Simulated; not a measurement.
# CaSe: reflectivity and absorption

CaSe, cubic, space group Fm3̄m (No. 225), with a = 5.912 Å. The run used PBE, from independent transitions between the bands, on a mesh of 4 × 4 × 4 k-points, with Gaussian lines of 0.25 eV full width. The curves follow from the dielectric function.

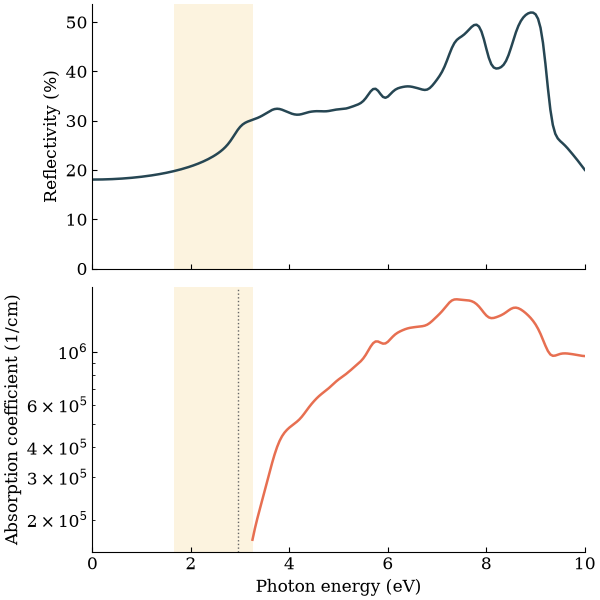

At normal incidence a surface in air reflects 20.8 % of light of 2.0 eV. The dotted line marks the smallest vertical gap on the mesh, 2.96 eV. The absorption curve is drawn from 3.2 eV on, since nearer the gap the width of the lines shapes it. At 4.0 eV the coefficient is 480000 per cm, so the intensity falls to 1/e within 20.7 nm. Visible light is shaded.

Small bumps, above all near the onset, can be left over from the k-mesh. Excitons are missing, so measured absorption is stronger near its onset. Local fields are left out too. The smallest gap of all, 2.09 eV on the mesh, is indirect; the weak absorption that sets in there needs phonons and is missing here. PBE as a rule gives too small gaps, so direct absorption probably starts at a higher energy in the real crystal.

Values given without a source come from calculations.

Run time: 2.1 s on 4 threads of Intel Xeon Platinum 8559C (Emerald Rapids), shared host (SCF and optical response, PBE, CaSe, 2 atoms, k-mesh 7×7×7, cutoff 420 eV, dense mesh 4×4×4).
